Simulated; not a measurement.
# C₂Cl₂F₄: a spread of methods and bases

Aim: run C₂Cl₂F₄ under a spread of inputs, and see what each costs and gives.

The runs use an electronic-structure code, Gaussian basis; the settings change from run to run.

### Step 1. The geometry

An earlier PBE0-D4 in a triple-zeta def2 set relaxation fixed the geometry.

SMILES `FC(F)(Cl)C(F)(F)Cl`, 8 atoms, charge 0, spin multiplicity 1.

Atoms are counted from 1 here; the program's logs count them from 0.

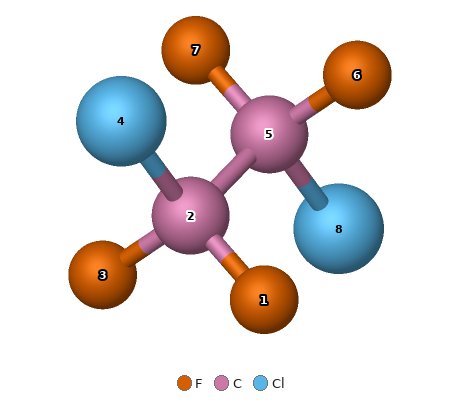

The structure; fluorine orange, carbon pink, chlorine blue; atoms are numbered from 1 in the order of the file.

As a file:

```
F     0.26786   -1.56698   -0.72505
C    -0.25075   -0.34560   -0.64973
F     0.15394    0.35566   -1.70371
Cl   -2.00513   -0.44692   -0.64455
C     0.25075    0.34560    0.64973
F    -0.15415   -0.35547    1.70375
F    -0.26767    1.56708    0.72486
Cl    2.00515    0.44662    0.64470
```

### Step 2. PBE-QIDH/def2-mTZVP

This run has high accuracy.

Input file in.yaml:

```yaml
crystal:
  periodic: [false, false, false]
  atoms:
    - {symbol: F, position_ang: [0.267863, -1.566980, -0.725053]}
    - {symbol: C, position_ang: [-0.250752, -0.345600, -0.649732]}
    - {symbol: F, position_ang: [0.153945, 0.355660, -1.703708]}
    - {symbol: Cl, position_ang: [-2.005133, -0.446917, -0.644550]}
    - {symbol: C, position_ang: [0.250754, 0.345604, 0.649730]}
    - {symbol: F, position_ang: [-0.154153, -0.355467, 1.703748]}
    - {symbol: F, position_ang: [-0.267668, 1.567079, 0.724864]}
    - {symbol: Cl, position_ang: [2.005153, 0.446622, 0.644700]}
basis:
  gaussian: {orbitals: def2-mTZVP}
hamiltonian: {xc: {name: PBE-QIDH}}
accuracy: high
```

Started as:

```bash
dft run in.yaml --threads 2 --pin off --events-out ev --progress --plain --max-ram 22528MiB --backend cpu
```

Output:

```text
Functional definition: PBE-QIDH
  name "PBE-QIDH"
  cite "Brémond, Sancho-García, Pérez-Jiménez & Adamo, J. Chem. Phys. 141, 031101 (2014) doi:10.1063/1.4890314"
  cite "Perdew, Burke & Ernzerhof, Phys. Rev. Lett. 77, 3865 (1996) doi:10.1103/PhysRevLett.77.3865"
  parameter a = 3^(-1/3)
  parameter c = 1/3
  exchange = (1 - a)*pbe_x + a*exact_x
  correlation = (1 - c)*pbe_c + c*(mp2_os + mp2_ss)
3140 factors; integrals over basis functions are off by at most 2.8e-8 eV
mean field evaluation 1: about -37943.8564 eV, gradient 4.8e1 eV
mean field evaluation 2: about -37943.9626 eV, gradient 4.8e1 eV
mean field evaluation 4: about -37947.9045 eV, gradient 2.6e0 eV
mean field evaluation 8: about -37947.9349 eV, gradient 2.0e-1 eV
mean field evaluation 16: about -37947.9351 eV, gradient 2.3e-5 eV
mean field -37947.93506534 eV, -1394.5608916169 hartree, gradient 8.1e-8 eV, S^2 0.000000; 0 other end points of the search recorded, 0 dependent functions left out
16 core orbitals not correlated: weight in the atoms' cores, before any rotation towards them, 1.000 or more for the frozen orbitals, at most 0.000 for the correlated occupied ones
reference -37947.93506616 eV, -1394.5608916470 hartree; 25, 25 occupied and 117, 117 virtual orbitals, 3140 factors
second order -40.57887807 eV of doubles, -0.00000000 eV of singles
Total energy: -37961.46135885 eV, -1395.0579737349 hartree
```

Wall time 14 s (2 threads of AMD EPYC 7R13, shared host); peak memory 0.91 GiB.

### Step 3. B97M-V/pcseg-2

in.yaml, as its differences from that of step 2:

```diff
@@ -12,4 +12,4 @@
 basis:
-  gaussian: {orbitals: def2-mTZVP}
-hamiltonian: {xc: {name: PBE-QIDH}}
-accuracy: high
+  gaussian: {orbitals: pcseg-2}
+hamiltonian: {xc: {name: B97M-V}}
+output: {forces: true}
```

The command is unchanged.

Output (excerpt; [...] marks lines left out):

```text
Functional definition: B97M-V
  name "B97M-V"
  cite "Mardirossian & Head-Gordon, J. Chem. Phys. 142, 074111 (2015) doi:10.1063/1.4907719"
  cite "Becke, J. Chem. Phys. 107, 8554 (1997) doi:10.1063/1.475007"
  cite "Vydrov & Van Voorhis, J. Chem. Phys. 133, 244103 (2010) doi:10.1063/1.3521275"
  # Of w^i u^j: cxij and so on, Table III.
[...]
  gx(w, u) = cx00 + cx01*u + cx02*u^2 + (cx10 + cx11*u)*w
  gss(w, u) = css00 + css02*u^2 + css10*w + (css32*w^3 + css42*w^4)*u^2
  gos(w, u) = cos00 + cos01*u + cos03*u^3 + cos10*w + cos32*w^3*u^2
[...]
      + integral(e_c_pw_mod_opposite_spin*gos(b97_w_opposite, b97_u_opposite)) + vv10(b, c)
1480 factors; their error is unknown
[...]
mean field -37982.07912746 eV, -1395.8156627561 hartree, gradient 5.4e-5 eV, S^2 0.000000; 0 other end points of the search recorded, 0 dependent functions left out
[...]
reference -37982.07917372 eV, -1395.8156644563 hartree; 41, 41 occupied and 207, 207 virtual orbitals, 1480 factors
Total energy: -37982.07917372 eV, -1395.8156644563 hartree
Atom 0 at     0.267863    -1.566980    -0.725053 Å, force     0.009396     0.038305    -0.002978 eV/Å
Atom 1 at    -0.250752    -0.345600    -0.649732 Å, force     0.072611     0.101997     0.191888 eV/Å
Atom 2 at     0.153945     0.355660    -1.703708 Å, force     0.013163    -0.023983     0.028644 eV/Å
Atom 3 at    -2.005133    -0.446917    -0.644550 Å, force    -0.027402     0.002034     0.007054 eV/Å
Atom 4 at     0.250754     0.345604     0.649730 Å, force    -0.072613    -0.101974    -0.191899 eV/Å
Atom 5 at    -0.154153    -0.355467     1.703748 Å, force    -0.013075     0.023889    -0.028685 eV/Å
Atom 6 at    -0.267668     1.567079     0.724864 Å, force    -0.009477    -0.038336     0.003082 eV/Å
Atom 7 at     2.005153     0.446622     0.644700 Å, force     0.027396    -0.001933    -0.007106 eV/Å
Dipole moment:     0.000001    -0.000025     0.000013 e Å
```

It took 16 s on 2 threads of AMD EPYC 7R13, shared host; peak memory 0.5 GiB.

Largest force 0.229 eV/Å, dipole 0.00 D.

### Step 4. r2SCAN50/aug-cc-pVTZ

This run has multiplicity 3, high accuracy, the search for lower states set to full.

in.yaml, as its differences from that of step 3:

```diff
@@ -12,4 +12,6 @@
 basis:
-  gaussian: {orbitals: pcseg-2}
-hamiltonian: {xc: {name: B97M-V}}
-output: {forces: true}
+  gaussian: {orbitals: aug-cc-pVTZ}
+magnetization: {spin_polarized: true, initial_magnetization: 2}
+hamiltonian: {xc: {name: r2SCAN50}}
+accuracy: high
+scf: {lower_state_search: full}
```

Started as:

```bash
dft run in.yaml --threads 2 --pin off --events-out ev --progress --plain --max-ram 22528MiB --backend cuda --devices 0, --max-vram 18GiB
```

Output (excerpt; [...] marks lines left out):

```text
Functional definition: r2SCAN50
  name "r2SCAN50"
  cite "Bursch, Neugebauer, Ehlert & Grimme, J. Chem. Phys. 156, 134105 (2022) doi:10.1063/5.0086040"
  cite "Furness, Kaplan, Ning, Perdew & Sun, J. Phys. Chem. Lett. 11, 8208 (2020) doi:10.1021/acs.jpclett.0c02405"
  cite "Furness, Kaplan, Ning, Perdew & Sun, J. Phys. Chem. Lett. 11, 9248 (2020) doi:10.1021/acs.jpclett.0c03077"
  parent r2scan
[...]
5870 factors; integrals over basis functions are off by at most 3.3e-9 eV
[...]
mean field -37975.01020921 eV, -1395.5558848021 hartree, gradient 2.4e-8 eV, S^2 2.011423; 9 other end points of the search recorded, 0 dependent functions left out
reference -37975.01021404 eV, -1395.5558849794 hartree; 42, 40 occupied and 334, 336 virtual orbitals, 5870 factors
Total energy: -37975.01021404 eV, -1395.5558849794 hartree
```

It took 2 min on 1 × H100 (card shared with other runs) with 2 threads of AMD EPYC 7R13, shared host; peak host memory 1.8 GiB.

⟨S²⟩ 2.011.

### Step 5. r2SCAN50/x2c-TZVPPall

Options: charge +1, multiplicity 2, restricted open-shell orbitals.

in.yaml, as its differences from that of step 4:

```diff
@@ -12,6 +12,5 @@
 basis:
-  gaussian: {orbitals: aug-cc-pVTZ}
-magnetization: {spin_polarized: true, initial_magnetization: 2}
+  gaussian: {orbitals: x2c-TZVPPall}
+total_charge: 1
+magnetization: {spin_polarized: false, initial_magnetization: 1}
 hamiltonian: {xc: {name: r2SCAN50}}
-accuracy: high
-scf: {lower_state_search: full}
```

Started as:

```bash
dft run in.yaml --threads 2 --pin off --events-out ev --progress --plain --max-ram 22528MiB --backend cpu
```

Output (excerpt; [...] marks lines left out):

```text
Functional definition: r2SCAN50
  name "r2SCAN50"
  cite "Bursch, Neugebauer, Ehlert & Grimme, J. Chem. Phys. 156, 134105 (2022) doi:10.1063/5.0086040"
  cite "Furness, Kaplan, Ning, Perdew & Sun, J. Phys. Chem. Lett. 11, 8208 (2020) doi:10.1021/acs.jpclett.0c02405"
  cite "Furness, Kaplan, Ning, Perdew & Sun, J. Phys. Chem. Lett. 11, 9248 (2020) doi:10.1021/acs.jpclett.0c03077"
  parent r2scan
[...]
1806 factors; their error is unknown
[...]
mean field -38056.75102895 eV, -1398.5598045216 hartree, gradient 1.3e-5 eV, S^2 0.750000; 4 other end points of the search recorded, 0 dependent functions left out
reference -38056.75103330 eV, -1398.5598046814 hartree; 41, 40 occupied and 229, 230 virtual orbitals, 1806 factors
Total energy: -38056.75103330 eV, -1398.5598046814 hartree
Relativity: scalar
```

Wall time 70 s (2 threads of AMD EPYC 7R13, shared host); peak memory 2 GiB.

### Step 6. PBE0-DH/x2c-TZVPPall

in.yaml, as its differences from that of step 5:

```diff
@@ -13,4 +13,3 @@
   gaussian: {orbitals: x2c-TZVPPall}
-total_charge: 1
-magnetization: {spin_polarized: false, initial_magnetization: 1}
-hamiltonian: {xc: {name: r2SCAN50}}
+hamiltonian: {xc: {name: PBE0-DH}}
+output: {forces: true}
```

Same command.

Output (excerpt; [...] marks lines left out):

```text
Functional definition: PBE0-DH
  name "PBE0-DH"
  cite "Brémond & Adamo, J. Chem. Phys. 135, 024106 (2011) doi:10.1063/1.3604569"
  cite "Perdew, Burke & Ernzerhof, Phys. Rev. Lett. 77, 3865 (1996) doi:10.1103/PhysRevLett.77.3865"
[...]
1772 factors; integrals over basis functions are off by at most 8.3e-4 eV
[...]
mean field -38051.54452260 eV, -1398.3684689424 hartree, gradient 6.5e-6 eV, S^2 0.000000; 0 other end points of the search recorded, 0 dependent functions left out
16 core orbitals not correlated: weight in the atoms' cores, before any rotation towards them, 1.000 or more for the frozen orbitals, at most 0.000 for the correlated occupied ones
reference -38051.54453559 eV, -1398.3684694197 hartree; 25, 25 occupied and 229, 229 virtual orbitals, 1772 factors
second order -55.33167981 eV of doubles, -0.00000000 eV of singles
[...]
Total energy: -38058.46099557 eV, -1398.6226446357 hartree
Relativity: scalar
Atom 0 at     0.267863    -1.566980    -0.725053 Å, force    -0.134417     0.341443     0.020759 eV/Å
Atom 1 at    -0.250752    -0.345600    -0.649732 Å, force     0.037635    -0.033908    -0.071061 eV/Å
Atom 2 at     0.153945     0.355660    -1.703708 Å, force    -0.102537    -0.195395     0.293922 eV/Å
Atom 3 at    -2.005133    -0.446917    -0.644550 Å, force     0.277197     0.016361    -0.000256 eV/Å
Atom 4 at     0.250754     0.345604     0.649730 Å, force    -0.037639     0.033975     0.071027 eV/Å
Atom 5 at    -0.154153    -0.355467     1.703748 Å, force     0.102674     0.195238    -0.293976 eV/Å
Atom 6 at    -0.267668     1.567079     0.724864 Å, force     0.134294    -0.341503    -0.020593 eV/Å
Atom 7 at     2.005153     0.446622     0.644700 Å, force    -0.277206    -0.016210     0.000179 eV/Å
Dipole moment:     0.000002    -0.000028     0.000014 e Å
```

It took 31 s on 2 threads of AMD EPYC 7R13, shared host; peak memory 1.1 GiB.

Largest force 0.368 eV/Å, dipole 0.00 D.

### Step 7. LC-wPBE/def2-mTZVPP

in.yaml, as its differences from that of step 6:

```diff
@@ -12,4 +12,4 @@
 basis:
-  gaussian: {orbitals: x2c-TZVPPall}
-hamiltonian: {xc: {name: PBE0-DH}}
+  gaussian: {orbitals: def2-mTZVPP}
+hamiltonian: {xc: {name: LC-wPBE}}
 output: {forces: true}
```

Launched as before.

Output (excerpt; [...] marks lines left out):

```text
Functional definition: LC-wPBE
  name "LC-wPBE"
  cite "Vydrov & Scuseria, J. Chem. Phys. 125, 234109 (2006) doi:10.1063/1.2409292"
  cite "Heyd & Scuseria, J. Chem. Phys. 120, 7274 (2004) doi:10.1063/1.1668634"
  cite "Ernzerhof & Perdew, J. Chem. Phys. 109, 3313 (1998) doi:10.1063/1.476928"
  cite "Perdew, Burke & Ernzerhof, Phys. Rev. Lett. 77, 3865 (1996) doi:10.1103/PhysRevLett.77.3865"
  parent pbe
[...]
1500 factors; their error is unknown
490 factors; integrals over basis functions are off by at most 1.4e-5 eV
[...]
mean field -37978.16157703 eV, -1395.6716954332 hartree, gradient 1.7e-5 eV, S^2 0.000000; 0 other end points of the search recorded, 0 dependent functions left out
[...]
reference -37978.16157703 eV, -1395.6716954334 hartree; 41, 41 occupied and 147, 147 virtual orbitals, 1500 factors
Total energy: -37978.16157703 eV, -1395.6716954334 hartree
Atom 0 at     0.267863    -1.566980    -0.725053 Å, force     0.070300    -0.176771     0.018349 eV/Å
Atom 1 at    -0.250752    -0.345600    -0.649732 Å, force    -0.251334     0.075322     0.177168 eV/Å
Atom 2 at     0.153945     0.355660    -1.703708 Å, force     0.052515     0.124515    -0.135125 eV/Å
Atom 3 at    -2.005133    -0.446917    -0.644550 Å, force     0.095732     0.000264    -0.010757 eV/Å
Atom 4 at     0.250754     0.345604     0.649730 Å, force     0.251334    -0.075332    -0.177163 eV/Å
Atom 5 at    -0.154153    -0.355467     1.703748 Å, force    -0.052474    -0.124607     0.135079 eV/Å
Atom 6 at    -0.267668     1.567079     0.724864 Å, force    -0.070334     0.176750    -0.018246 eV/Å
Atom 7 at     2.005153     0.446622     0.644700 Å, force    -0.095740    -0.000140     0.010695 eV/Å
Dipole moment:     0.000002    -0.000026     0.000013 e Å
```

Wall time 4.3 s (2 threads of AMD EPYC 7R13, shared host); peak memory 0.46 GiB.

Largest force 0.317 eV/Å, dipole 0.00 D.

(Continued in part 2 of 2.)
